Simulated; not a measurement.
# Magnetic order in a calculation of CrO₂

CrO₂, tetragonal, space group P4̄2₁m (No. 113). Collinear spins, PBE+U. Arrows show the moments; their direction in space is only a way to draw them. Other atoms are drawn small. Thin lines mark a cell that repeats in the calculation.

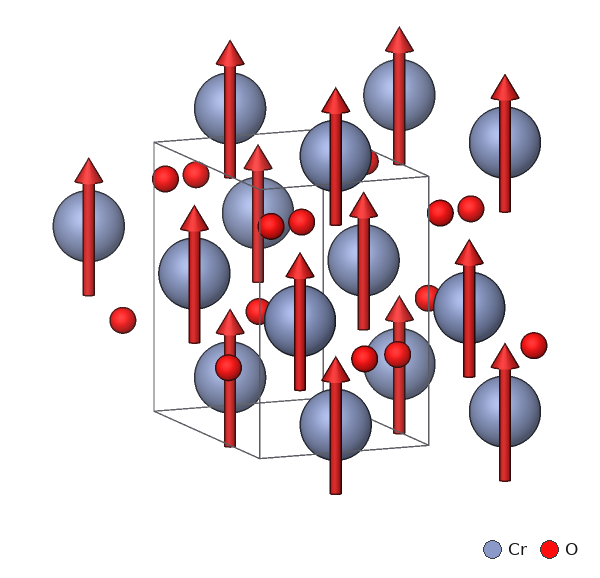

The Cr atoms carry 2.13 μB each, as the program attributes them to the atoms. Weaker moments, up to 0.31 μB on O, have no arrow. All Cr moments point the same way: the order is ferromagnetic. Whether this order is the lowest in energy takes runs of other orders to tell.

The run (SCF, PBE+U, spin-polarised, CrO2, 6 atoms, k-mesh 6×6×10, cutoff 420 eV) took 14 s on 4 threads of Arm Neoverse V1, shared host.
